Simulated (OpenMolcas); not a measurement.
**Multiconfigurational calculation for Er²⁺**

Er²⁺. Computed at this level: state-averaged CASSCF, active space 12 electrons in the shell 4f, basis ANO-R0, X2C scalar Hamiltonian, spin-orbit coupling by RASSI with atomic mean-field integrals (OpenMolcas).

### Output (extracts)
```
--- SEWARD ---
Basis set label: ER.ANO-R...6S4P2D1F.

      Electronic valence basis set:
      ------------------
      Associated Effective Charge  68.000000 au
      Associated Actual Charge     68.000000 au
      Nuclear Model: Finite nucleus - Gaussian distribution
        Gaussian exponent, Xi/bohr**(-2):  1.57482E+08

      Shell  nPrim  nBasis  Cartesian Spherical Contaminant
         s      25       6        X
         p      19       4        X
         d      12       2                 X
         f      10       1                 X
                  Relativistic X2C integrals
                  Atomic mean-field integrals
--- RASSCF ---
Wave function specifications:
      -----------------------------

      Number of closed shell electrons          54
      Number of electrons in active shells      12
      Max number of holes in RAS1 space          0
      Max nr of electrons in RAS3 space          0
      Number of inactive orbitals               27
      Number of active orbitals                  7
      Number of secondary orbitals               1
      Spin quantum number                      1.0
      State symmetry                             1
Orbital specifications:
      -----------------------

      Symmetry species                           1   2
                                                ag  au
      Frozen orbitals                            0   0
      Inactive orbitals                         15  12
      Active orbitals                            0   7
      RAS1 orbitals                              0   0
      RAS2 orbitals                              0   7
      RAS3 orbitals                              0   0
      Secondary orbitals                         1   0
      Deleted orbitals                           0   0
      Number of basis functions                 16  19
      Number of CSFs                            21
      Number of root(s) required                21
      Iter CI   SX   CI       RASSCF       Energy    max ROT     max BLB   max BLB  Level Ln srch  Step   QN
          iter iter root      energy       change     param      element    value   shift minimum  type update
 Nr of preliminary CI iterations:   1
      Total energies have been shifted. Add               -13000.00 au
        1   1    6    0   -80.69496055    0.00E+00  -1.05E-02   15  16 1  4.99E-02*  0.00   0.00    SX    NO
        2   1    5    0   -80.69554034   -5.80E-04* -1.10E-03   15  16 1  5.21E-03*  0.00   0.00    SX    NO
        3   1    4    0   -80.69554665   -6.31E-06* -1.15E-04   15  16 1  5.46E-04*  0.00   0.00    SX    NO
        4   1    3    0   -80.69554672   -6.92E-08*  1.20E-05   15  16 1  5.72E-05   0.00   0.00    SX    NO
        5   1    3    0   -80.69554672   -7.48E-10  -1.41E-06   15  16 1  5.98E-06   0.00   1.12    QN   YES
      Convergence after  5 iterations
        6   1    3    0   -80.69554672   -2.55E-11  -1.41E-06    3  16 1 -1.92E-07   0.00   1.12    QN   YES
      Natural orbitals and occupation numbers for root  1
      sym 2:   2.000000   1.361305   1.361305   1.703594   1.703594   1.935102   1.935102
      Natural orbitals and occupation numbers for root  2
      sym 2:   2.000000   1.729623   1.729623   1.351709   1.918668   1.918668   1.351709
      Natural orbitals and occupation numbers for root  3
      sym 2:   2.000000   1.959823   1.959823   1.657486   1.382691   1.657486   1.382691
::    RASSCF root number  1 Total energy: -13080.72976250
::    RASSCF root number  2 Total energy: -13080.72976250
::    RASSCF root number  3 Total energy: -13080.72976250
::    RASSCF root number  4 Total energy: -13080.72976250
::    RASSCF root number  5 Total energy: -13080.72976250
::    RASSCF root number  6 Total energy: -13080.72976250
::    RASSCF root number  7 Total energy: -13080.72976250
::    RASSCF root number  8 Total energy: -13080.72976250
::    RASSCF root number  9 Total energy: -13080.72976250
::    RASSCF root number 10 Total energy: -13080.72976250
::    RASSCF root number 11 Total energy: -13080.72976250
::    RASSCF root number 12 Total energy: -13080.69554672
::    RASSCF root number 13 Total energy: -13080.69554672
::    RASSCF root number 14 Total energy: -13080.69554672
::    RASSCF root number 15 Total energy: -13080.69554672
::    RASSCF root number 16 Total energy: -13080.69554672
::    RASSCF root number 17 Total energy: -13080.69554672
::    RASSCF root number 18 Total energy: -13080.69554672
::    RASSCF root number 19 Total energy: -13080.57008889
::    RASSCF root number 20 Total energy: -13080.57008889
::    RASSCF root number 21 Total energy: -13080.57008889
--- RASSCF ---
Wave function specifications:
      -----------------------------

      Number of closed shell electrons          54
      Number of electrons in active shells      12
      Max number of holes in RAS1 space          0
      Max nr of electrons in RAS3 space          0
      Number of inactive orbitals               27
      Number of active orbitals                  7
      Number of secondary orbitals               1
      Spin quantum number                      0.0
      State symmetry                             1
Orbital specifications:
      -----------------------

      Symmetry species                           1   2
                                                ag  au
      Frozen orbitals                            0   0
      Inactive orbitals                         15  12
      Active orbitals                            0   7
      RAS1 orbitals                              0   0
      RAS2 orbitals                              0   7
      RAS3 orbitals                              0   0
      Secondary orbitals                         1   0
      Deleted orbitals                           0   0
      Number of basis functions                 16  19
      Number of CSFs                            28
      Number of root(s) required                28
      Iter CI   SX   CI       RASSCF       Energy    max ROT     max BLB   max BLB  Level Ln srch  Step   QN
          iter iter root      energy       change     param      element    value   shift minimum  type update
 Nr of preliminary CI iterations:   1
        1   1    0    0-13080.61532165    0.00E+00   0.00E+00    3  16 1 -1.88E-07   0.00   0.00    SX    NO
      Natural orbitals and occupation numbers for root  1
      sym 2:   1.181367   1.981174   1.998526   1.826338   1.968136   1.795940   1.248519
      Natural orbitals and occupation numbers for root  2
      sym 2:   1.952136   1.766078   1.982127   0.924480   1.970297   1.612791   1.792091
      Natural orbitals and occupation numbers for root  3
      sym 2:   1.969716   1.166940   1.760637   1.952839   1.948092   1.807004   1.394772
::    RASSCF root number  1 Total energy: -13080.69102801
::    RASSCF root number  2 Total energy: -13080.69102801
::    RASSCF root number  3 Total energy: -13080.69102801
::    RASSCF root number  4 Total energy: -13080.69102801
::    RASSCF root number  5 Total energy: -13080.69102801
::    RASSCF root number  6 Total energy: -13080.69102801
::    RASSCF root number  7 Total energy: -13080.69102801
::    RASSCF root number  8 Total energy: -13080.69102801
::    RASSCF root number  9 Total energy: -13080.69102801
::    RASSCF root number 10 Total energy: -13080.60931083
::    RASSCF root number 11 Total energy: -13080.60931083
::    RASSCF root number 12 Total energy: -13080.60931083
::    RASSCF root number 13 Total energy: -13080.60931083
::    RASSCF root number 14 Total energy: -13080.60931083
::    RASSCF root number 15 Total energy: -13080.58373489
::    RASSCF root number 16 Total energy: -13080.58373489
::    RASSCF root number 17 Total energy: -13080.58373489
::    RASSCF root number 18 Total energy: -13080.58373489
::    RASSCF root number 19 Total energy: -13080.58373489
::    RASSCF root number 20 Total energy: -13080.58373489
::    RASSCF root number 21 Total energy: -13080.58373489
::    RASSCF root number 22 Total energy: -13080.58373489
::    RASSCF root number 23 Total energy: -13080.58373489
::    RASSCF root number 24 Total energy: -13080.58373489
::    RASSCF root number 25 Total energy: -13080.58373489
::    RASSCF root number 26 Total energy: -13080.58373489
::    RASSCF root number 27 Total energy: -13080.58373489
::    RASSCF root number 28 Total energy: -13080.37464643
--- RASSI ---
SPIN-FREE ENERGIES:
  (Shifted by EMIN (a.u.) =     -13080.7297624962)

 SF State       Relative EMIN(au)   Rel lowest level(eV)    D:o, cm**(-1)      L_eff

     1             0.0000000000        0.0000000000              0.0000         5.0
     2             0.0000000000        0.0000000000              0.0000         5.0
     3             0.0000000000        0.0000000000              0.0000         5.0
     4             0.0000000000        0.0000000000              0.0000         5.0
     5             0.0000000000        0.0000000000              0.0000         5.0
     6             0.0000000000        0.0000000000              0.0000         5.0
     7             0.0000000000        0.0000000000              0.0000         5.0
     8             0.0000000000        0.0000000000              0.0000         5.0
     9             0.0000000000        0.0000000000              0.0000         5.0
    10             0.0000000000        0.0000000000              0.0000         5.0
    11             0.0000000000        0.0000000000              0.0000         5.0
    12             0.0342157733        0.9310586218           7509.4942         3.0
    13             0.0342157733        0.9310586218           7509.4942         3.0
    14             0.0342157733        0.9310586218           7509.4942         3.0
    15             0.0342157733        0.9310586218           7509.4942         3.0
    16             0.0342157733        0.9310586218           7509.4942         3.0
    17             0.0342157733        0.9310586218           7509.4942         3.0
    18             0.0342157733        0.9310586218           7509.4942         3.0
    22             0.0387344877        1.0540191056           8501.2374         4.0
    23             0.0387344877        1.0540191056           8501.2374         4.0
    24             0.0387344877        1.0540191056           8501.2374         4.0
    25             0.0387344877        1.0540191056           8501.2374         4.0
    26             0.0387344877        1.0540191056           8501.2374         4.0
    27             0.0387344877        1.0540191056           8501.2374         4.0
    28             0.0387344877        1.0540191056           8501.2374         4.0
    29             0.0387344877        1.0540191056           8501.2374         4.0
    30             0.0387344877        1.0540191056           8501.2374         4.0
    31             0.1204516666        3.2776568231          26436.0851         2.0
    32             0.1204516666        3.2776568231          26436.0851         2.0
    33             0.1204516666        3.2776568231          26436.0851         2.0
    34             0.1204516666        3.2776568231          26436.0851         2.0
    35             0.1204516666        3.2776568231          26436.0851         2.0
    36             0.1460276077        3.9736136349          32049.3554         6.0
    37             0.1460276077        3.9736136349          32049.3554         6.0
    38             0.1460276077        3.9736136349          32049.3554         6.0
    39             0.1460276077        3.9736136349          32049.3554         6.0
    40             0.1460276077        3.9736136349          32049.3554         6.0
    41             0.1460276077        3.9736136349          32049.3554         6.0
    42             0.1460276077        3.9736136349          32049.3554         6.0
    43             0.1460276077        3.9736136349          32049.3554         6.0
Eigenvalues of complex Hamiltonian:
   -----------------------------------
  (Shifted by EMIN (a.u.) =     -13080.7297624962)

 SO State       Relative EMIN(au)   Rel lowest level(eV)    D:o, cm**(-1)     J-value

     1            -0.0275728493        0.0000000000              0.0000         5.1
     2            -0.0275728493        0.0000000000              0.0000         5.4
     3            -0.0275728493        0.0000000000              0.0000         4.5
     4            -0.0275728493        0.0000000000              0.0000         4.9
     5            -0.0275728493        0.0000000000              0.0000         4.9
     6            -0.0275728493        0.0000000000              0.0000         5.0
     7            -0.0275728493        0.0000000000              0.0000         5.1
     8            -0.0275728493        0.0000000000              0.0000         5.1
     9            -0.0275728493        0.0000000000              0.0000         4.6
    10            -0.0275728493        0.0000000000              0.0000         4.9
    11            -0.0275728493        0.0000000000              0.0000         4.5
    12            -0.0275728493        0.0000000000              0.0000         3.5
    13            -0.0275728493        0.0000000000              0.0000         4.9
    14             0.0015247730        0.7917866395           6386.1899         3.6
    15             0.0015247730        0.7917866394           6386.1899         3.3
    16             0.0015247730        0.7917866394           6386.1899         2.9
    17             0.0015247730        0.7917866394           6386.1899         3.7
    18             0.0015247730        0.7917866394           6386.1899         2.8
    19             0.0015247730        0.7917866395           6386.1899         2.9
    20             0.0015247730        0.7917866394           6386.1899         2.5
    21             0.0015247730        0.7917866395           6386.1899         3.4
    22             0.0015247730        0.7917866394           6386.1899         3.3
    23             0.0053190049        0.8950329486           7218.9276         4.1
    24             0.0053190049        0.8950329486           7218.9276         3.9
    25             0.0053190049        0.8950329486           7218.9276         4.2
    26             0.0053190049        0.8950329486           7218.9276         3.6
    27             0.0053190049        0.8950329486           7218.9276         3.4
    28             0.0053190049        0.8950329486           7218.9276         4.6
    29             0.0053190049        0.8950329486           7218.9276         4.3
    30             0.0053190049        0.8950329486           7218.9276         3.7
    31             0.0053190049        0.8950329486           7218.9276         3.2
    32             0.0053190049        0.8950329486           7218.9276         4.3
    33             0.0053190049        0.8950329486           7218.9276         4.4
    34             0.0261354294        1.4614767174          11787.6047         2.8
    35             0.0261354294        1.4614767173          11787.6047         3.1
    36             0.0261354294        1.4614767173          11787.6047         3.2
    37             0.0261354294        1.4614767174          11787.6047         3.3
    38             0.0261354294        1.4614767173          11787.6047         2.9
    39             0.0261354294        1.4614767173          11787.6047         3.6
    40             0.0261354294        1.4614767174          11787.6047         3.4
    41             0.0261354294        1.4614767174          11787.6047         3.7
Weights of the five most important spin-orbit-free states for each spin-orbit state.

 SO State  Total energy (au)           Spin-free states, spin, and weights
 -------------------------------------------------------------------------------------------------------
    1        -0.027573       7 1.0  0.2209   10 1.0  0.2207   11 1.0  0.1067    5 1.0  0.0874    1 1.0  0.0859
    2        -0.027573      10 1.0  0.1844    6 1.0  0.1789   11 1.0  0.1457    9 1.0  0.1166    1 1.0  0.0990
    3        -0.027573       3 1.0  0.2386    2 1.0  0.1341    5 1.0  0.1124    1 1.0  0.0949   11 1.0  0.0747
    4        -0.027573       4 1.0  0.2478    2 1.0  0.1702   11 1.0  0.1045    1 1.0  0.0948    7 1.0  0.0755
    5        -0.027573       1 1.0  0.1657    7 1.0  0.1557    8 1.0  0.1451   10 1.0  0.1272    3 1.0  0.0948
    6        -0.027573       9 1.0  0.2478    7 1.0  0.1473   10 1.0  0.1364    2 1.0  0.1278    5 1.0  0.1047
    7        -0.027573       4 1.0  0.2456    5 1.0  0.1579    2 1.0  0.1537   10 1.0  0.0965   11 1.0  0.0928
    8        -0.027573       5 1.0  0.2520    3 1.0  0.2157    2 1.0  0.1489    1 1.0  0.1155   10 1.0  0.0759
    9        -0.027573       7 1.0  0.1572    5 1.0  0.1526    9 1.0  0.1316   10 1.0  0.1233    8 1.0  0.1194
   10        -0.027573       9 1.0  0.3673    6 1.0  0.1972    1 1.0  0.0965    2 1.0  0.0858    4 1.0  0.0697
   11        -0.027573       6 1.0  0.2522   11 1.0  0.2328    3 1.0  0.1371    8 1.0  0.1255    1 1.0  0.0586
   12        -0.027573       8 1.0  0.3614    1 1.0  0.1171    3 1.0  0.1107    6 1.0  0.1082    7 1.0  0.0672
```

### Spin-orbit levels, grouped by J and assigned

```
Configuration                Level  E (eV)  LS purity (%)  Landé g
         4f¹²                  ³H₆       0             99    1.166
         4f¹²  J = 4 (even, mixed)  0.7918             51    1.100
         4f¹²                  ³H₅  0.8950            100    1.033
         4f¹²                  ³H₄   1.461             60    0.969
         4f¹²                  ³F₃   1.826            100    1.084
         4f¹²                  ³F₂   1.996             87    0.711
         4f¹²                  ¹G₄   2.417             60    0.981
         4f¹²                  ¹D₂   3.949             64    1.083
         4f¹²                  ¹I₆   4.751             99    1.001
         4f¹²                  ³P₁   5.240            100    1.501
         4f¹²                  ³P₂   5.293             75    1.373
         4f¹²                  ³P₀   5.385            100        –
```

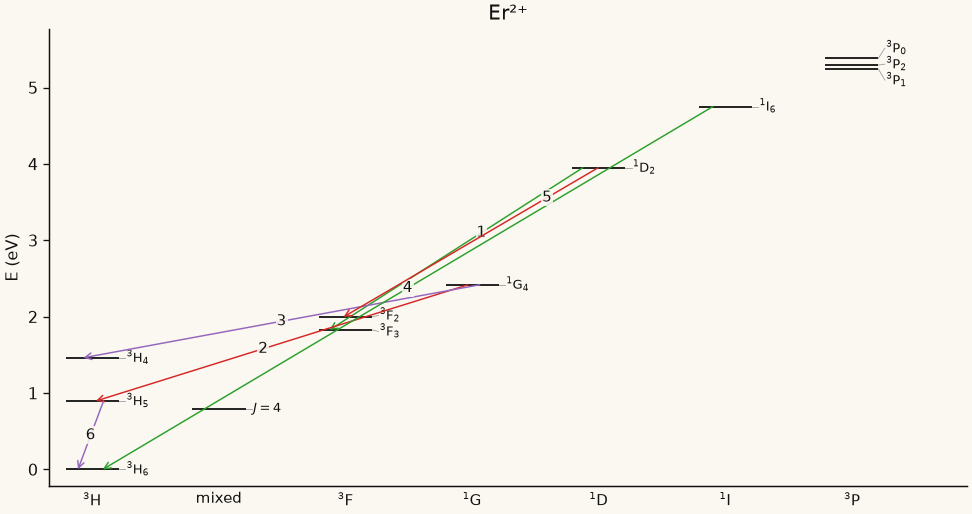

**Figure 1.** Levels of Er III (Er²⁺) with 6 numbered transitions. Rates are at computed energies.

```tsv
No.	Upper	Lower	Type	λ (vacuum)	A (s⁻¹)
1	4f¹² ¹D₂	4f¹² ³F₃	M1	584 nm	21
2	4f¹² ¹G₄	4f¹² ³H₅	M1	815 nm	16
3	4f¹² ¹G₄	4f¹² ³H₄	M1	1300 nm	4.4
4	4f¹² ¹I₆	4f¹² ³H₆	M1	261 nm	9.9
5	4f¹² ¹D₂	4f¹² ³F₂	M1	635 nm	9.6
6	4f¹² ³H₅	4f¹² ³H₆	M1	1390 nm	10
```

Line 1 has the largest rate; it falls in the visible region.

### Input file
```
&GATEWAY
Coord
1

Er 0.0 0.0 0.0
Basis=ANO-R0
Group=XYZ
NoMove
AngMom=0.0 0.0 0.0
AMFI
&SEWARD
&RASSCF
FileOrb=start.orb
Symmetry=1
Spin=3
nActEl=12 0 0
Inactive=15 12
Ras2=0 7
CIRoot=21 21 1
SDav=21
CIMx=300
Iter=120 100
PrWF=0.3
OrbListing=Nothing
MaxOrb=0
Atom
>>> COPY $Project.JobIph JOB001
&RASSCF
FileOrb=start.orb
Symmetry=1
Spin=1
nActEl=12 0 0
Inactive=15 12
Ras2=0 7
CIRoot=28 28 1
SDav=28
CIMx=300
Iter=120 100
PrWF=0.3
OrbListing=Nothing
MaxOrb=0
Atom
CIOnly
>>> COPY $Project.JobIph JOB002
&RASSI
NrOfJobIphs=2 21 27
1 2 3 4 5 6 7 8 9 10 11 12 13 14 15 16 17 18 19 20 21
1 2 3 4 5 6 7 8 9 10 11 12 13 14 15 16 17 18 19 20 21 22 23 24 25 26 27
IphNames
JOB001
JOB002
EJob
SpinOrbit
DIPRint=1.0
SOCoupling=1000.0
Subsets=2
MEES
Property=10
'ANGMOM' 1 'ANGMOM' 2 'ANGMOM' 3 'MLTPL  1' 1 'MLTPL  1' 2 'MLTPL  1' 3
'AMFI' 1 'AMFI' 2 'AMFI' 3 'MLTPL  2' 6
SOProperty=3
'ANGMOM' 1 'ANGMOM' 2 'ANGMOM' 3
```

The file start.orb holds starting orbitals from an earlier step. A driver script formed the levels outside the program, from RASSI's spin-orbit matrix and the active-space energies, averaged over the components of each term or state.

Launched with:
```bash
OMP_NUM_THREADS=1 MOLCAS_MEM=2252 MOLCAS_PROJECT=a pymolcas a.inp > a.log  # once for each step of the input, in one work folder
```

### Key numbers

| quantity | value |
| --- | --- |
| outcome | converged |
| lowest level | 4f¹² ³H₆ |
| first excited level | 4f¹² J = 4 (even, mixed, level 2), 6,386 cm⁻¹ |
| energy of the lowest spin-free term | −13080.72976 hartree |
| energy of the lowest spin-orbit level | −13080.75734 hartree |
| largest spread among components of a term | 0.0 cm⁻¹ |
| hardware | 1 thread of Arm Neoverse V1, 24 GiB of memory available, shared host |
| wall time | 8.4 s |

### Remarks

Against measured levels the run misses widely: 4f12 3F J = 2 comes out at 16,101 cm⁻¹ where 13,220 cm⁻¹ is measured. Without dynamic correlation the splittings between terms come out too large, often by 20 to 50 %. Limits: only configurations of the active space are included.
